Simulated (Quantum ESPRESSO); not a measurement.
## GaSb (F-43m): zone-centre phonons

Which modes does GaSb (F-43m) have at the zone centre?

Program: Quantum ESPRESSO 7.5. Level of theory: DFT LDA, scalar-relativistic, plane waves, GBRV ultrasoft pseudopotentials. Results are calculated unless marked as measured.

The database entry behind the starting cell differs from later determinations by our own check (about 0.4 % long), so it need not match the best structure at ambient conditions.

### 1. Starting point

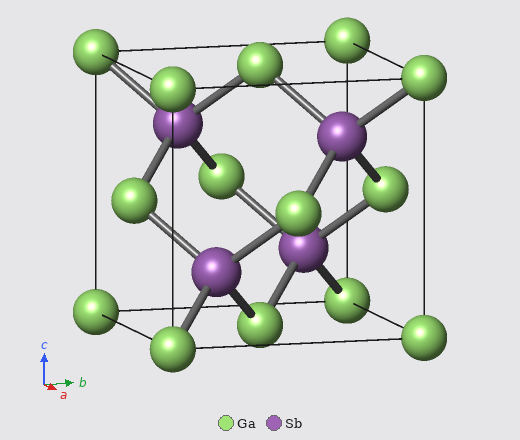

The cell as given, slightly off an axis (gallium green, antimony purple). This picture shows the conventional cell, with its axes. Bonds to atoms that aren't drawn are left out. Some periodic images of atoms are drawn too.

### 2. A probe with smearing

Before anything dear is run, a loose run with smearing shows whether this is a metal and how far the cell is from rest.

The input, probe.in:

```
&control
   calculation = 'scf'
   prefix = 'x'
   outdir = './tmp'
   pseudo_dir = './pseudo'
   tprnfor = .true.
   tstress = .true.
   verbosity = 'high'
/
&system
   ibrav = 2
   celldm(1) = 11.56134443
   nat = 2
   ntyp = 2
   ecutwfc = 50.0
   ecutrho = 400.0
   occupations = 'smearing'
   smearing = 'gaussian'
   degauss = 0.01
/
&electrons
   conv_thr = 1.0d-07
   mixing_beta = 0.7
   electron_maxstep = 100
/
ATOMIC_SPECIES
 Ga     69.7230  Ga.upf
 Sb    121.7600  Sb.upf
ATOMIC_POSITIONS crystal
 Ga     0.000000000   0.000000000   0.000000000
 Sb     0.250000000   0.250000000   0.250000000
K_POINTS automatic
 6 6 6 1 1 1
```

The run is started by

```bash
$ OMP_NUM_THREADS=1 mpirun -n 4 pw.x -nk 4 -in probe.in > probe.out
```

The log of the run:

```text
[banners, grids, parts of the stress and lines that vanish by symmetry left out]
Program PWSCF v.7.5
     bravais-lattice index     =            2
     lattice parameter (alat)  =      11.5613  a.u.
[...]
kinetic-energy cutoff     =      50.0000  Ry
     charge density cutoff     =     400.0000  Ry
     scf convergence threshold =      1.0E-07
[...]
Exchange-correlation=  SLA  PZ   NOGX NOGC
                           (   1   1   0   0   0   0   0)
[...]
24 Sym. Ops. (no inversion) found
[...]
(     0          1          0      )
                  (     0          0          1      )
[...]
(  0.0000000  1.0000000  0.0000000 )
                  (  0.0000000  0.0000000  1.0000000 )
[...]
(     1          0         -1      )
                  (     0          0         -1      )
[...]
(  0.0000000  1.0000000  0.0000000 )
[...]
(    -1          0          1      )
                  (    -1          0          0      )
[...]
(  0.0000000  0.0000000  1.0000000 )
                  (  0.0000000 -1.0000000  0.0000000 )
[...]
number of k points=    28  Gaussian smearing, width (Ry)=  0.0100
[...]
End of self-consistent calculation
[...]
the Fermi energy is     8.0469 ev
!    total energy              =    -599.56211967 Ry
[...]
convergence has been achieved in  10 iterations
[...]
atom    1 type  1   force =     0.00000000    0.00000000    0.00000000
     atom    2 type  2   force =    -0.00000000    0.00000000    0.00000000
[...]
Total force =     0.000000     Total SCF correction =     0.000000
[...]
total   stress  (Ry/bohr**3)                   (kbar)     P=      -18.69
[...]
XML data file, charge density, pseudopotentials, collected wavefunctions

   JOB DONE.
```

It took 8.7 s on 4 MPI ranks of Arm Neoverse V2, shared host.

This step gave:

- volume per atom: 28.62 Å³
- pressure: -1.869 GPa
- gap on the k-mesh: 0.4567 eV

A gap of 0.46 eV opens on this mesh, so the crystal is taken as an insulator; the start stands at -1.9 GPa.

### 3. Relaxation

The relaxation runs at a cutoff a fifth above that of the response, since stress converges more slowly with the basis than frequencies do. Forces and stress are brought to rest with tight thresholds.

The input, relax.in:

```
&control
   calculation = 'vc-relax'
   prefix = 'x'
   outdir = './tmp'
   pseudo_dir = './pseudo'
   tprnfor = .true.
   tstress = .true.
   forc_conv_thr = 2.0d-05
   etot_conv_thr = 1.0d-07
   nstep = 40
/
&system
   ibrav = 2
   celldm(1) = 11.56134443
   nat = 2
   ntyp = 2
   ecutwfc = 60
   ecutrho = 480.0
   occupations = 'fixed'
   nbnd = 19
/
&electrons
   conv_thr = 1.0d-11
   mixing_beta = 0.7
   electron_maxstep = 100
/
&ions
/
&cell
   press_conv_thr = 0.2
/
ATOMIC_SPECIES
 Ga     69.7230  Ga.upf
 Sb    121.7600  Sb.upf
ATOMIC_POSITIONS crystal
 Ga     0.000000000   0.000000000   0.000000000
 Sb     0.250000000   0.250000000   0.250000000
K_POINTS automatic
 10 10 10 1 1 1
```

The run is started by

```bash
$ OMP_NUM_THREADS=1 mpirun -n 4 pw.x -nk 4 -in relax.in > relax.out
```

The log of the run:

```text
[banners, grids, parts of the stress and lines that vanish by symmetry left out]
[banner, memory and clock lines left out]
Program PWSCF v.7.5

[...]
kinetic-energy cutoff     =      60.0000  Ry
     charge density cutoff     =     480.0000  Ry
     scf convergence threshold =      1.0E-11
[...]
energy convergence thresh.=      1.0E-07
     force convergence thresh. =      2.0E-05
     press convergence thresh. =      2.0E-01
     Exchange-correlation=  SLA  PZ   NOGX NOGC
                           (   1   1   0   0   0   0   0)
[...]
24 Sym. Ops. (no inversion) found
[...]
number of k points=   110
[...]
End of self-consistent calculation
[...]
highest occupied, lowest unoccupied level (ev):     7.8817    8.2310
!    total energy              =    -599.56265996 Ry
[...]
convergence has been achieved in  19 iterations
[...]
atom    1 type  1   force =    -0.00000000   -0.00000000   -0.00000000
     atom    2 type  2   force =     0.00000000    0.00000000    0.00000000
     Total force =     0.000000     Total SCF correction =     0.000000
[...]
total   stress  (Ry/bohr**3)                   (kbar)     P=      -17.77
[...]
number of bfgs steps    =   0
[...]
CELL_PARAMETERS (alat= 11.56134443)
[...]
ATOMIC_POSITIONS (crystal)
Ga               0.0000000000       -0.0000000000        0.0000000000
Sb               0.2500000000        0.2500000000        0.2500000000
[...]
New effective cutoffs (rho, wfc):  482.57   60.36
[...]
End of self-consistent calculation
[...]
highest occupied, lowest unoccupied level (ev):     8.0042    8.3734
!    total energy              =    -599.56302292 Ry
[...]
convergence has been achieved in   6 iterations
[...]
atom    1 type  1   force =     0.00000000    0.00000000    0.00000000
     atom    2 type  2   force =     0.00000000    0.00000000    0.00000000
     Total force =     0.000000     Total SCF correction =     0.000000
[...]
total   stress  (Ry/bohr**3)                   (kbar)     P=      -13.39
[...]
number of bfgs steps    =   1
[...]
CELL_PARAMETERS (alat= 11.56134443)
[...]
ATOMIC_POSITIONS (crystal)
Ga               0.0000000000       -0.0000000000        0.0000000000
Sb               0.2500000000        0.2500000000        0.2500000000
[...]
New effective cutoffs (rho, wfc):  486.98   60.91
[...]
End of self-consistent calculation
[...]
highest occupied, lowest unoccupied level (ev):     8.1909    8.5906
!    total energy              =    -599.56337194 Ry
[...]
convergence has been achieved in   9 iterations
[...]
atom    1 type  1   force =    -0.00000000   -0.00000000    0.00000000
     atom    2 type  2   force =    -0.00000000    0.00000000   -0.00000000
     Total force =     0.000000     Total SCF correction =     0.000000
[...]
total   stress  (Ry/bohr**3)                   (kbar)     P=       -6.52
[...]
number of bfgs steps    =   2
[...]
CELL_PARAMETERS (alat= 11.56134443)
[...]
ATOMIC_POSITIONS (crystal)
[...]
New effective cutoffs (rho, wfc):  491.15   61.43
[...]
End of self-consistent calculation
[...]
highest occupied, lowest unoccupied level (ev):     8.3683    8.7970
!    total energy              =    -599.56346816 Ry
[...]
convergence has been achieved in   9 iterations
[...]
atom    1 type  1   force =     0.00000000    0.00000000    0.00000000
     atom    2 type  2   force =    -0.00000000   -0.00000000   -0.00000000
     Total force =     0.000000     Total SCF correction =     0.000000
[...]
total   stress  (Ry/bohr**3)                   (kbar)     P=        0.36
[...]
number of bfgs steps    =   3
[...]
CELL_PARAMETERS (alat= 11.56134443)
[...]
ATOMIC_POSITIONS (crystal)
[...]
New effective cutoffs (rho, wfc):  490.94   61.41
[...]
End of self-consistent calculation
[...]
highest occupied, lowest unoccupied level (ev):     8.3591    8.7863
!    total energy              =    -599.56346846 Ry
[...]
convergence has been achieved in   6 iterations
[...]
atom    1 type  1   force =     0.00000000   -0.00000000   -0.00000000
     atom    2 type  2   force =    -0.00000000   -0.00000000   -0.00000000
     Total force =     0.000000     Total SCF correction =     0.000000
[...]
total   stress  (Ry/bohr**3)                   (kbar)     P=       -0.01
[...]
number of bfgs steps    =   4
[...]
small trust_radius: resetting bfgs history
[...]
CELL_PARAMETERS (alat= 11.56134443)
[...]
ATOMIC_POSITIONS (crystal)
[...]
New effective cutoffs (rho, wfc):  490.94   61.41
[...]
End of self-consistent calculation
[...]
highest occupied, lowest unoccupied level (ev):     8.3591    8.7863
!    total energy              =    -599.56346846 Ry
[...]
convergence has been achieved in   2 iterations
[...]
atom    1 type  1   force =    -0.00000000   -0.00000000    0.00000000
     atom    2 type  2   force =     0.00000000    0.00000000    0.00000000
     Total force =     0.000000     Total SCF correction =     0.000000
[...]
total   stress  (Ry/bohr**3)                   (kbar)     P=       -0.00
[...]
bfgs converged in   6 scf cycles and   5 bfgs steps
[...]
End of BFGS Geometry Optimization
     Final enthalpy           =    -599.5634684583 Ry
     File ./tmp/x.bfgs deleted, as requested
[...]
CELL_PARAMETERS (alat= 11.56134443)
[...]
ATOMIC_POSITIONS (crystal)
Ga               0.0000000000       -0.0000000000       -0.0000000000
Sb               0.2500000000        0.2500000000        0.2500000000
[...]
Final scf calculation at the relaxed structure.
[...]
kinetic-energy cutoff     =      60.0000  Ry
     charge density cutoff     =     480.0000  Ry
     scf convergence threshold =      1.0E-13
[...]
press convergence thresh. =      2.0E-01
     Exchange-correlation=  SLA  PZ   NOGX NOGC
                           (   1   1   0   0   0   0   0)
[...]
24 Sym. Ops. (no inversion) found
[...]
number of k points=   110
[...]
c_bands:  1 eigenvalues not converged
     c_bands:  1 eigenvalues not converged
     c_bands:  1 eigenvalues not converged
     c_bands:  1 eigenvalues not converged
[...]
c_bands:  1 eigenvalues not converged
     c_bands:  1 eigenvalues not converged
[...]
End of self-consistent calculation
[...]
highest occupied, lowest unoccupied level (ev):     8.3591    8.7863
!    total energy              =    -599.56337636 Ry
[...]
convergence has been achieved in  20 iterations
[...]
atom    1 type  1   force =     0.00000000    0.00000000    0.00000000
     atom    2 type  2   force =    -0.00000000   -0.00000000   -0.00000000
     Total force =     0.000000     Total SCF correction =     0.000000
[...]
total   stress  (Ry/bohr**3)                   (kbar)     P=        0.31
[...]
XML data file, charge density, pseudopotentials, collected wavefunctions
```

Elapsed: 3.9 min, on 4 MPI ranks.

The steps of the relaxation:

```csv
step,energy less that of the first step (eV),largest force (eV/Å),pressure (GPa),volume (Å³)
1,0.0000,0.0000,-1.78,57.25
2,-0.0049,0.0000,-1.34,56.73
3,-0.0097,0.0000,-0.65,55.96
4,-0.0110,0.0000,0.04,55.25
5,-0.0110,0.0000,0.00,55.29
6,-0.0110,0.0000,0.00,55.29
7,-0.0097,0.0000,0.03,55.29
```

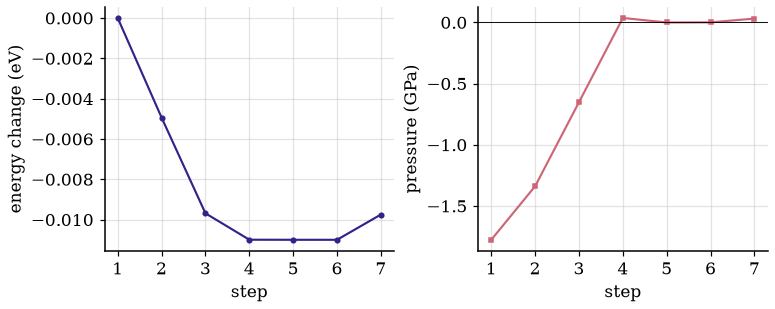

Energy and pressure along the relaxation.

```csv
"conventional cell, symmetrised",before,after,change
a (Å),6.118,6.047,-1.2 %
b (Å),6.118,6.047,-1.2 %
c (Å),6.118,6.047,-1.2 %
volume (Å³/atom),28.62,27.64,-3.4 %
```

Final coordinates:

```cif
data_structure
_symmetry_space_group_name_H-M 'P 1'
_symmetry_Int_Tables_number 1
_cell_length_a 4.2761
_cell_length_b 4.2761
_cell_length_c 4.2761
_cell_angle_alpha 60.000
_cell_angle_beta 60.000
_cell_angle_gamma 60.000
_cell_volume 55.29
loop_
_atom_site_label
_atom_site_type_symbol
_atom_site_fract_x
_atom_site_fract_y
_atom_site_fract_z
_atom_site_occupancy
Ga1 Ga 0.00000 0.00000 0.00000 1
Sb2 Sb 0.25000 0.25000 0.25000 1
```

The last row of the table of steps is pw.x's closing run on a basis chosen anew for the final cell, so its energy can jump.

Read from the output:

| Property | Result |
| --- | --- |
| volume per atom | 27.64 Å³ |
| pressure | 0.031 GPa |
| gap on the k-mesh | 0.4272 eV |

The volume changes by -3.4 % from the cell with which this run began.

### 4. Ground state

The response is built on this ground state, so it is converged far tighter than an energy would need. With a gap, occupations are fixed, which also allows the response to an electric field.

The input, scf.in:

```
&control
   calculation = 'scf'
   prefix = 'x'
   outdir = './tmp'
   pseudo_dir = './pseudo'
   tprnfor = .true.
   tstress = .true.
/
&system
   ibrav = 2
   celldm(1) = 11.4277232
   nat = 2
   ntyp = 2
   ecutwfc = 50.0
   ecutrho = 400.0
   occupations = 'fixed'
   nbnd = 19
/
&electrons
   conv_thr = 1.0d-12
   mixing_beta = 0.7
   electron_maxstep = 100
/
ATOMIC_SPECIES
 Ga     69.7230  Ga.upf
 Sb    121.7600  Sb.upf
ATOMIC_POSITIONS crystal
 Ga     0.000000000   0.000000000   0.000000000
 Sb     0.250000000   0.250000000   0.250000000
K_POINTS automatic
 8 8 8 1 1 1
```

The run is started by

```bash
$ OMP_NUM_THREADS=1 mpirun -n 4 pw.x -nk 4 -in scf.in > scf.out
```

The log of the run:

```text
[banners, grids, parts of the stress and lines that vanish by symmetry left out]
[banner, memory and clock lines left out]
Program PWSCF v.7.5

[...]
kinetic-energy cutoff     =      50.0000  Ry
     charge density cutoff     =     400.0000  Ry
     scf convergence threshold =      1.0E-12
[...]
Exchange-correlation=  SLA  PZ   NOGX NOGC
                           (   1   1   0   0   0   0   0)
[...]
24 Sym. Ops. (no inversion) found
[...]
number of k points=    60
[...]
End of self-consistent calculation
[...]
highest occupied, lowest unoccupied level (ev):     8.3327    8.7965
!    total energy              =    -599.56288638 Ry
[...]
convergence has been achieved in  19 iterations
[...]
atom    1 type  1   force =     0.00000000    0.00000000    0.00000000
     atom    2 type  2   force =     0.00000000    0.00000000    0.00000000
     Total force =     0.000000     Total SCF correction =     0.000000
[...]
total   stress  (Ry/bohr**3)                   (kbar)     P=       -0.72
[...]
XML data file, charge density, pseudopotentials, collected wavefunctions
```

Elapsed: 24 s, on 4 MPI ranks.

This step gave:

```yaml
pressure: -0.072 GPa
gap_on_the_k_mesh: 0.4638 eV
```

The cell stands at -0.072 GPa, close enough for phonons.

[end of part 1 of 2]

[Host names and launcher messages were left out of these logs when they were recorded.]

[Logs are printed without paths, hosts, clocks, repeated set-up lines and the standing remarks that a program may print on its own settings, such as how far it seeks lower states.]

[Hosts, paths, dates, database ids (printed as entryN), source tags and the programs' standing remarks are cut or masked in the printed files.]
